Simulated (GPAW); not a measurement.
# How much light does one layer of MgBr₂ absorb?

A sheet of MgBr₂, a = 3.950 Å in the plane. Its cell was built from a single layer of MgI₂, with all I replaced by Br. The response was computed with RPBE in GPAW, in the random-phase approximation with local fields, on a mesh of 18 × 18 × 1 k-points, with Lorentzian lines of 0.20 eV full width, widened afterwards by a Gaussian of 0.31 eV to dampen the ripples of the k-mesh. The curve is for a free sheet in a vacuum, with light falling on it at a right angle.

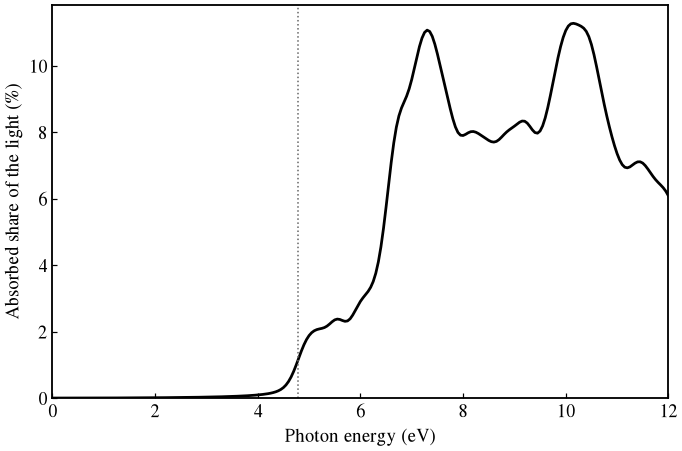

The dotted line marks the smallest vertical gap on the mesh, 4.79 eV. In the range drawn absorption is strongest at 10.2 eV, where the sheet takes up 11.3 % of the light. The first maximum lies at 7.3 eV with 11.1 %.

Small bumps, above all near the onset, can be left over from the k-mesh. The attraction between electron and hole, which binds excitons especially strongly in sheets, is left out. RPBE as a rule gives too small a gap, which the missing attraction, strong in sheets, offsets in part. Whether the sheet is stable in this form isn't tested.

Measured cost of this study's runs, whether or not they are used above (GPAW, RPBE, MgBr2, 3 atoms, cutoff 400 eV), all on 1 thread of Arm Neoverse V1, shared host:

| run | k-mesh | local-field cutoff | wall time |
| --- | --- | --- | --- |
| SCF | 7×7×1 | – | 30 s |
| states at fixed density | 18×18×1 | – | 9.4 min |
| dielectric function | 18×18×1 | 50 eV | 73 s |

Each time is that of one step. Some steps read the files of earlier runs, which need not all be listed here.
